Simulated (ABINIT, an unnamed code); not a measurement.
Two runs on PtSeS (P3m1).

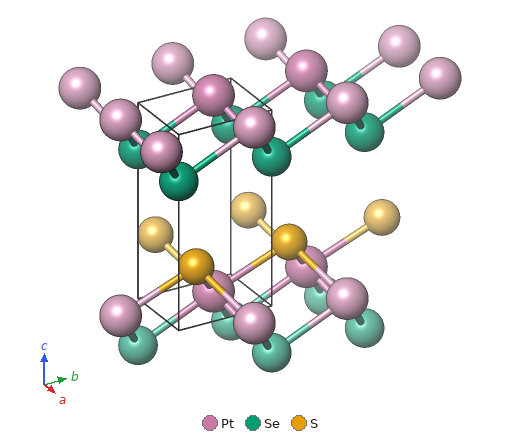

The structure (platinum pink, selenium teal, sulfur orange). 1×2×1 cells are drawn. Some periodic images of atoms are drawn too.

Symmetry: P3m1, No. 156, trigonal system. Conventional cell: a = 3.682 Å, b = 3.682 Å, c = 5.426 Å, α = 90.00°, β = 90.00°, γ = 120.00°. Nearest to Pt lie 3 S at 2.44 Å and 3 Se at 2.51 Å. Se has 3 Pt at 2.51 Å nearest. Nearest to S lie 3 Pt at 2.44 Å. Farther neighbours and most contacts between anions are not listed.

```xyz
3
Lattice="3.6825 0.0000 0.0000 -1.8412 3.1891 0.0000 0.0000 0.0000 5.4264" Properties=species:S:1:pos:R:3 pbc="T T T"
Pt    0.0000    2.1261    0.0438
Se    0.0000    0.0000    4.1331
S     1.8412    1.0630    1.2495
```

The cell and positions are those that the Materials Project relaxed with its own functionals (PBE, PBE+U or r2SCAN), kept fixed. Spin-orbit coupling is left out unless a run names it.

The first (ABINIT, G0W0 on LDA, norm-conserving files, 3×3×2 mesh, 62 bands, screening to 114.3 eV, Godby-Needs plasmon pole) moved the gap on the mesh from 0.39 eV to 1.40 eV.

Q: What gap does the second give (unnamed code, G0W0 on LDA, PAW, 3×3×2 mesh, 62 bands, screening to 114.29 eV, contour deformation)?

1.06 eV, that is −0.34 eV from the first. The starting gaps already differ by +0.02 eV, and the corrections by −0.36 eV.

In the G0W0 run levels were corrected at 2 k points alone, so a gap called «on the mesh» is the least over those, and an edge elsewhere would be missed.

The 3×3×2 mesh is coarse for this cell (its supercell is 11 Å along the shortest edge). The RPA ε∞ on it, from the LDA start, is 7.81 and 14.97; such meshes misread the long-range screening, most where the gap is narrow.

Wall times in the study that this comes from, which may hold more runs than are used here (LDA, PtSeS, 3 atoms), on shared hosts:

| program | run | k-mesh | cutoff | bands | empty bands | screening cutoff | frequencies | hardware | wall time |
| --- | --- | --- | --- | --- | --- | --- | --- | --- | --- |
| unnamed code | G0W0 | 3×3×2 | 420 eV | – | 42 | 114.3 eV | contour deformation | 4 threads of Arm Neoverse N1 | 4.8 s |

Each time is that of one step. Some steps read the files of earlier runs, which need not all be listed here.

[Paths, hosts, dates, memory and timing lines, banners, echoed tables and standing remarks are left out of the program output.]

[Logs are printed without paths, hosts, clocks, repeated set-up lines and the standing remarks that a program may print on its own settings, such as how far it seeks lower states.]

[Runs of the session that timed out or met a known fault of the program may be left out.]

[Hosts, paths, dates, database ids (printed as entryN), source tags and the programs' standing remarks are cut or masked in the printed files.]

[G0W0 gaps are taken among the corrected bands and points alone; a level outside them can change the order at an edge.]

[Where the unnamed code stands beside ABINIT at settings called matched, ABINIT's density can come from a denser mesh and the files from another edition; pairs whose starting gaps differed by over 0.03 eV were left out, so agreement reads better than it is.]
